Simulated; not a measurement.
## Run report: C4H12F4S2Sn, single-point calculation

- system: C4H12F4S2Sn (trans-Sn(SMe2)2F4)
- method: RKS revPBE0/def2-SVP

The geometry comes from this level: PBE-D4/def2-SVP. Figures and captions count atoms from 1; the log counts them from 0 in places.

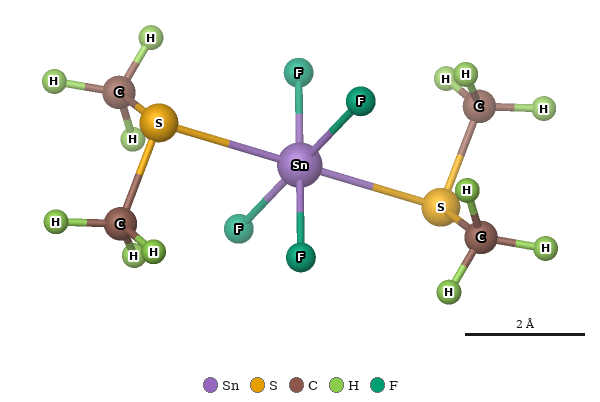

The structure (ball-and-stick view, seen at a tilt). Sticks mark near contacts.

**The input**
```yaml
crystal:
  periodic: [false, false, false]
  atoms:
    - {symbol: Sn, position_ang: [-0.003213, 0.000506, 0.001403]}
    - {symbol: S, position_ang: [-0.098846, 0.009980, 2.649893]}
    - {symbol: C, position_ang: [-1.300253, -1.357864, 2.783984]}
    - {symbol: C, position_ang: [-1.192341, 1.466196, 2.775818]}
    - {symbol: H, position_ang: [-2.122914, -1.166399, 2.068635]}
    - {symbol: H, position_ang: [-1.653937, -1.438027, 3.829581]}
    - {symbol: H, position_ang: [-0.758725, -2.270646, 2.472852]}
    - {symbol: H, position_ang: [-2.027361, 1.334215, 2.061275]}
    - {symbol: H, position_ang: [-1.538975, 1.578601, 3.820890]}
    - {symbol: H, position_ang: [-0.582828, 2.333564, 2.460330]}
    - {symbol: S, position_ang: [0.100774, -0.014105, -2.646864]}
    - {symbol: C, position_ang: [1.198826, -1.466895, -2.775373]}
    - {symbol: C, position_ang: [1.297145, 1.357742, -2.785965]}
    - {symbol: H, position_ang: [2.035276, -1.331595, -2.063189]}
    - {symbol: H, position_ang: [1.542728, -1.579357, -3.821224]}
    - {symbol: H, position_ang: [0.592968, -2.335597, -2.456844]}
    - {symbol: H, position_ang: [2.122294, 1.170254, -2.072326]}
    - {symbol: H, position_ang: [1.648270, 1.437470, -3.832568]}
    - {symbol: H, position_ang: [0.753189, 2.269320, -2.475271]}
    - {symbol: F, position_ang: [1.992147, -0.072851, -0.088248]}
    - {symbol: F, position_ang: [-1.998630, 0.074581, 0.089683]}
    - {symbol: F, position_ang: [0.070369, 1.988788, -0.004549]}
    - {symbol: F, position_ang: [-0.075965, -1.987881, 0.008096]}
basis:
  gaussian: {orbitals: def2-SVP}
hamiltonian: {xc: {name: revPBE0}}
scf: {omitted_lower_state_checks: [starts]}
output: {forces: true}
```

Command:
```bash
dft run in.yaml --threads 4 --pin off --events-out ev --progress --plain --max-ram 6963MiB
```

**The program's output**
```
Functional definition: revPBE0
  name "revPBE0"
  cite "Zhang & Yang, Phys. Rev. Lett. 80, 890 (1998) doi:10.1103/PhysRevLett.80.890"
  cite "Adamo & Barone, J. Chem. Phys. 110, 6158 (1999) doi:10.1063/1.478522"
  cite "Perdew, Burke & Ernzerhof, Phys. Rev. Lett. 77, 3865 (1996) doi:10.1103/PhysRevLett.77.3865"
  parameter a = 0.25
  parameter kappa = 1.245
  parameter beta = 0.06672455060314922
  exchange = (1 - a)*pbe_x(kappa = kappa, mu = beta*pi^2/3) + a*exact_x
  correlation = pbe_c(beta = beta)
these checks for a lower state are left out or cut short: starts
2378 factors; integrals over basis functions are off by at most 1.6e-3 eV
mean field evaluation 1: about -42672.8689 eV, gradient 8.9e1 eV
mean field evaluation 2: about -42653.5763 eV, gradient 1.4e2 eV
mean field evaluation 4: about -42688.6920 eV, gradient 5.0e0 eV
mean field evaluation 8: about -42689.1742 eV, gradient 2.4e-1 eV
mean field evaluation 16: about -42689.1743 eV, gradient 8.9e-5 eV
mean field -42689.17433905 eV, -1568.7982211986 hartree, gradient 4.8e-5 eV, S^2 0.000000; 0 other end points of the search recorded, 0 dependent functions left out
the calculation of the forces begins
reference -42689.17439101 eV, -1568.7982231079 hartree; 63, 63 occupied and 171, 171 virtual orbitals, 2378 factors
Total energy: -42689.17439101 eV, -1568.7982231079 hartree
Atom 0 at    -0.003213     0.000506     0.001403 Å, force     0.018056    -0.005845    -0.004250 eV/Å
Atom 1 at    -0.098846     0.009980     2.649893 Å, force    -0.288423     0.012455    -0.147163 eV/Å
Atom 2 at    -1.300253    -1.357864     2.783984 Å, force    -0.041643    -0.101779    -0.015824 eV/Å
Atom 3 at    -1.192341     1.466196     2.775818 Å, force    -0.036532     0.107220    -0.009309 eV/Å
Atom 4 at    -2.122914    -1.166399     2.068635 Å, force     0.206306    -0.073089     0.241210 eV/Å
Atom 5 at    -1.653937    -1.438027     3.829581 Å, force     0.096451     0.027802    -0.270236 eV/Å
Atom 6 at    -0.758725    -2.270646     2.472852 Å, force    -0.149881     0.233164     0.116299 eV/Å
Atom 7 at    -2.027361     1.334215     2.061275 Å, force     0.212987     0.058577     0.241124 eV/Å
Atom 8 at    -1.538975     1.578601     3.820890 Å, force     0.094171    -0.035725    -0.272369 eV/Å
Atom 9 at    -0.582828     2.333564     2.460330 Å, force    -0.168484    -0.222554     0.117196 eV/Å
Atom 10 at     0.100774    -0.014105    -2.646864 Å, force     0.283520    -0.007950     0.124008 eV/Å
Atom 11 at     1.198826    -1.466895    -2.775373 Å, force     0.031064    -0.099159     0.030511 eV/Å
Atom 12 at     1.297145     1.357742    -2.785965 Å, force     0.040842     0.099965     0.022501 eV/Å
Atom 13 at     2.035276    -1.331595    -2.063189 Å, force    -0.213080    -0.058375    -0.238744 eV/Å
Atom 14 at     1.542728    -1.579357    -3.821224 Å, force    -0.095259     0.038109     0.269132 eV/Å
Atom 15 at     0.592968    -2.335597    -2.456844 Å, force     0.165210     0.219026    -0.118450 eV/Å
Atom 16 at     2.122294     1.170254    -2.072326 Å, force    -0.210717     0.072116    -0.239740 eV/Å
Atom 17 at     1.648270     1.437470    -3.832568 Å, force    -0.098358    -0.028977     0.273359 eV/Å
Atom 18 at     0.753189     2.269320    -2.475271 Å, force     0.151812    -0.234381    -0.115915 eV/Å
Atom 19 at     1.992147    -0.072851    -0.088248 Å, force    -0.434314     0.016754     0.062156 eV/Å
Atom 20 at    -1.998630     0.074581     0.089683 Å, force     0.439877    -0.016260    -0.060347 eV/Å
Atom 21 at     0.070369     1.988788    -0.004549 Å, force    -0.017278    -0.421253    -0.001127 eV/Å
Atom 22 at    -0.075965    -1.987881     0.008096 Å, force     0.013672     0.420159    -0.004021 eV/Å
Dipole moment:     0.002010    -0.000175    -0.001094 e Å
Checks for a lower state left out: starts
```

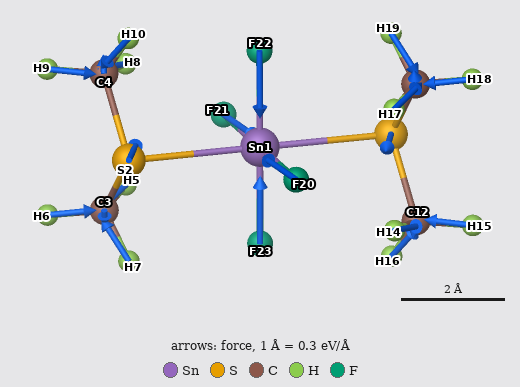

Forces on the atoms as blue arrows (ball-and-stick view, seen at a tilt; atoms are numbered from 1 in the order of the input); the smallest are left out. The largest act on F20, F21 (0.44 eV/Å); F22, F23 (0.42 eV/Å); H5, H8, H14, H17 (0.33 eV/Å); S2 (0.32 eV/Å), among others. The geometry is not a stationary point of this energy.

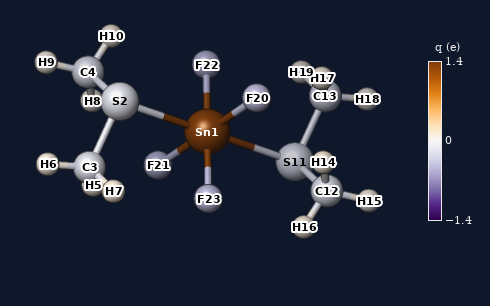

Mulliken charges, as the colour of each atom (ball-and-stick view, seen at a tilt; atoms are numbered from 1 in the order of the input). By element: Sn +1.34, S −0.14, C −0.16, H +0.09 to +0.13 and F −0.45 e.

**Results in brief**

- outcome: converged
- total energy: −42689.1744 eV
- SCF solution under orbital rotations: stable
- largest force (length of the vector): 0.444 eV/Å
- dipole moment: 0.01 D
- hardware: 4 threads of Arm Neoverse V2, 23 GiB of memory available, shared host
- wall time: 9 s (CPU time 33 s)
- peak memory: 0.91 GiB
